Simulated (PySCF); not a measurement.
# C6H10: NMR shifts

Wanted: the NMR shifts of C6H10 (`C#CC(C)(C)C`), by calculation.

Programs: PySCF 2.14.0, with density-fitted response routines of our own. Each step states its level of theory. These are calculated values for one molecule in the gas phase, unless marked as measured. Atoms are numbered from 0 throughout.

**Measured values to compare with.**

Pretsch, Buehlmann, Badertscher, Structure Determination of Organic Compounds, 4th ed. (2009) reports, for a solution: 13C shift of C1 against TMS 92.6 ppm; 13C shift of C0 against TMS 66.8 ppm; 13C shift of C2 against TMS 27.4 ppm; 13C shift of C3, C4, C5 against TMS 31.1 ppm.

The results are compared with them further down.

## (1) The starting structure

16 atoms, charge 0, multiplicity 1; geometry from: GFN2-xTB.

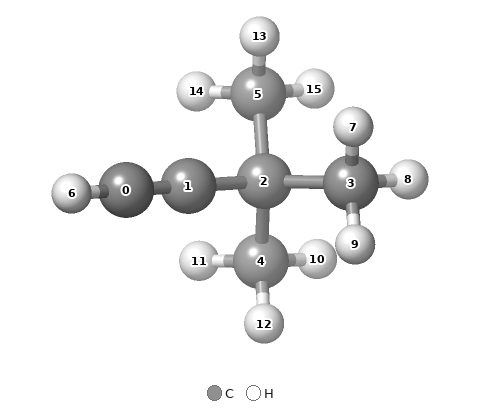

As it starts; carbon grey, hydrogen white, atoms numbered.

## (2) Shielding tensors: PBE0/pcSseg-1

The job: settings as JSON, then the geometry in Å.

```
{"job": {"kind": "nmr", "xc": "PBE0", "basis": "pcSseg-1"}, "charge": 0, "multiplicity": 1}
C      0.430586     2.362396     1.014264
C      0.231989     1.278308     0.548549
C     -0.008673    -0.042190    -0.018953
C     -1.326671    -0.590662     0.540096
C     -0.096167     0.082268    -1.544522
C      1.151746    -0.966858     0.367749
H      0.604938     3.312972     1.422523
H     -1.277258    -0.668246     1.624231
H     -1.525155    -1.578404     0.128736
H     -2.153337     0.067377     0.280678
H     -0.276401    -0.894084    -1.990012
H      0.831289     0.483400    -1.947896
H     -0.908651     0.748824    -1.826161
H      1.229041    -1.048101     1.450178
H      2.093063    -0.577250    -0.014893
H      0.992063    -1.960806    -0.045979
```

With the program's defaults for keys left out, this is: GIAO PBE0/pcSseg-1 NMR shielding, non-relativistic, gas phase.

The program printed:

```text
coarse grid: 12720 points
cycle   1  E = -234.1765661218  dE =  5.600e-01  |g| = 4.531e-01  |ddm| = 3.468e+00
cycle   2  E = -234.1816284205  dE = -5.062e-03  |g| = 4.376e-01  |ddm| = 9.030e-01
cycle   3  E = -234.2309924812  dE = -4.936e-02  |g| = 4.690e-02  |ddm| = 4.221e-01
cycle   4  E = -234.2310521175  dE = -5.964e-05  |g| = 4.427e-02  |ddm| = 6.666e-02
cycle   5  E = -234.2315230532  dE = -4.709e-04  |g| = 8.089e-03  |ddm| = 3.393e-02
cycle   6  E = -234.2315384139  dE = -1.536e-05  |g| = 1.537e-03  |ddm| = 8.852e-03
cycle   7  E = -234.2315390001  dE = -5.863e-07  |g| = 2.261e-04  |ddm| = 1.886e-03
final grid: 120968 points
cycle   8  E = -234.2700699548  dE = -4.541e-05  |g| = 8.270e-03  |ddm| = 4.998e-02
cycle   9  E = -234.2700612743  dE =  8.680e-06  |g| = 1.012e-02  |ddm| = 1.699e-02
cycle  10  E = -234.2700864334  dE = -2.516e-05  |g| = 2.609e-03  |ddm| = 1.024e-02
cycle  11  E = -234.2700880775  dE = -1.644e-06  |g| = 3.224e-04  |ddm| = 1.879e-03
cycle  12  E = -234.2700880997  dE = -2.224e-08  |g| = 1.096e-04  |ddm| = 5.039e-04
cycle  13  E = -234.2700881027  dE = -2.966e-09  |g| = 1.633e-05  |ddm| = 1.436e-04
cycle  14  E = -234.2700881027  dE = -5.474e-11  |g| = 3.949e-06  |ddm| = 1.729e-05
converged SCF energy = -234.2700881027

GIAO shielding tensors (ppm)
atom      isotropic    diamagn.    paramagn.     s11        s22        s33       span
  0 C      112.703     258.540    -145.837     47.524     47.571    243.012    195.488
  1 C       89.216     265.910    -176.694    -16.902    -16.854    301.405    318.307
  2 C      159.370     235.759     -76.389    155.111    155.147    167.852     12.741
  3 C      154.035     246.112     -92.077    137.542    139.787    184.776     47.234
  4 C      154.021     246.106     -92.085    137.544    139.729    184.789     47.245
  5 C      153.954     246.111     -92.157    137.447    139.690    184.726     47.280
  6 H       30.184      34.727      -4.543     25.089     25.089     40.373     15.284
  7 H       30.256      29.670       0.586     26.806     28.018     35.945      9.138
  8 H       30.738      30.383       0.355     27.151     28.293     36.770      9.619
  9 H       30.258      29.672       0.586     26.809     28.019     35.947      9.138
 10 H       30.738      30.382       0.356     27.150     28.290     36.773      9.622
 11 H       30.257      29.672       0.585     26.809     28.018     35.945      9.136
 12 H       30.257      29.673       0.584     26.810     28.018     35.944      9.134
 13 H       30.249      29.669       0.580     26.804     28.011     35.932      9.128
 14 H       30.250      29.669       0.581     26.804     28.012     35.933      9.130
 15 H       30.732      30.379       0.353     27.146     28.285     36.764      9.619
```

It took 16 s on 1 thread, shared host.

Shifts follow as δ = σ(reference) − σ, with reference shieldings (ppm) from runs at the same level and on the same kind of geometry: 1H TMS 31.72, 13C TMS 186.9. The references are single molecules in the gas phase. Atoms listed in one row are averaged.

| atoms | environment | σ (ppm) | δ (ppm) | δ scaled to CDCl3 | measured |
| --- | --- | --- | --- | --- | --- |
| C1 | alkyne carbon | 89.2 | 97.7 | 93.4 | 92.6 |
| C0 | terminal alkyne carbon | 112.7 | 74.2 | 70.5 | 66.8 |
| C3, C4, C5 | methyl carbon | 154.0 | 32.9 | 30.2 | 31.1 |
| C2 | propargylic quaternary sp3 carbon | 159.4 | 27.6 | 25.0 | 27.4 |
| H6 | hydrogen on a terminal alkyne carbon | 30.18 | 1.53 | 1.55 | – |
| H7, H8, H9, H10, H11 and 4 more | hydrogen on a methyl carbon | 30.42 | 1.30 | 1.33 | – |

The scaled column applies a straight-line fit of computed shieldings to shifts measured in CDCl3 (root-mean-square error 0.16 ppm for H, 1.9 ppm for C).

Measured data from: solution, not stated per compound (mostly CDCl3 or CCl4); Pretsch, Buehlmann, Badertscher, Structure Determination of Organic Compounds, 4th ed. (2009), against TMS.

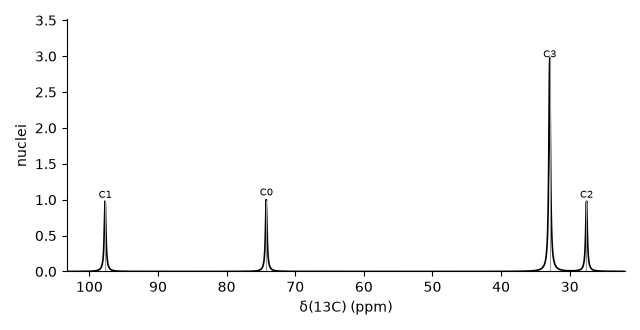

13C lines at the computed shifts, without couplings. Lines are broadened to a width of 0.28 ppm (Lorentzian).

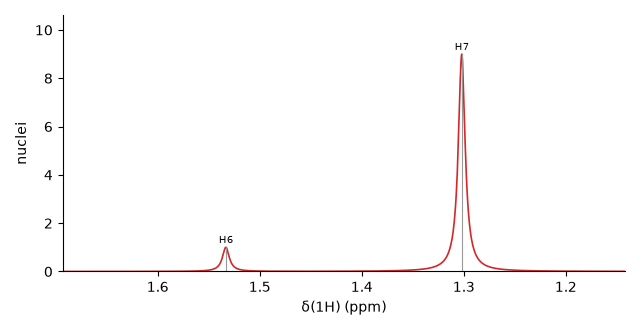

1H lines at the computed shifts, without couplings. Lines are broadened to a width of 0.01 ppm (Lorentzian).

The run also stored atomic charges by several schemes (e):

| atoms | Mulliken | IAO | Hirshfeld | ESP fit |
| --- | --- | --- | --- | --- |
| C0 | -0.44 | -0.27 | -0.13 | -0.40 |
| C1 | 0.46 | -0.03 | -0.03 | -0.20 |
| C2 | -0.65 | 0.04 | 0.04 | 0.78 |
| C3, C4, C5 | -0.14 | -0.41 | -0.11 | -0.59 |

IAO charges:

C0 -0.27; C1 -0.03; C2 0.04; C3 -0.41; C4 -0.41; C5 -0.41; H6 0.20; H7 0.14; H8 0.14; H9 0.14; H10 0.14; H11 0.14; H12 0.14; H13 0.14; H14 0.14; H15 0.14

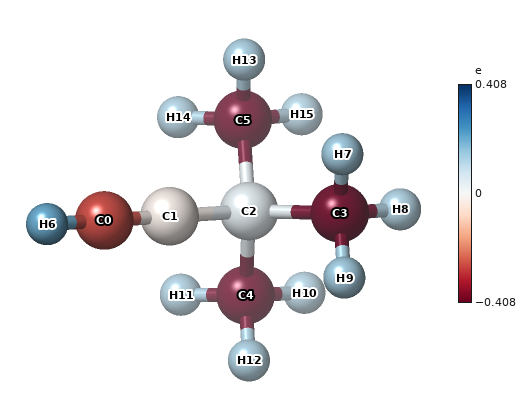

IAO charges, as colours on the atoms.

Mayer bond orders: C0–C1 2.53, C1–C2 0.86, C2–C3 1.03, C2–C4 1.03, C2–C5 1.03.

## (3) Summary of results

```
                                                               quantity                                                                   value
13C shifts against TMS (PBE0/pcSseg-1, means over atoms taken as alike)                                              97.7, 74.2, 32.9, 27.6 ppm
 1H shifts against TMS (PBE0/pcSseg-1, means over atoms taken as alike)                                                          1.53, 1.30 ppm
                               measured, and computed on the same scale  C1 δ 92.6, 97.7; C0 δ 66.8, 74.2; C2 δ 27.4, 27.6; C3 δ 31.1, 32.9 ppm
```

At PBE0/pcSseg-1: The widest tensor belongs to C1: span 318 ppm, with a paramagnetic part of -177 ppm. Against the measured 13C shifts the unscaled results are off by 3.6 ppm on average (signed mean +3.6, 4 signals). Vibration, temperature and solvent are missing from the calculation, and it holds one conformer, so part of the miss against the measured shifts is not the functional's.
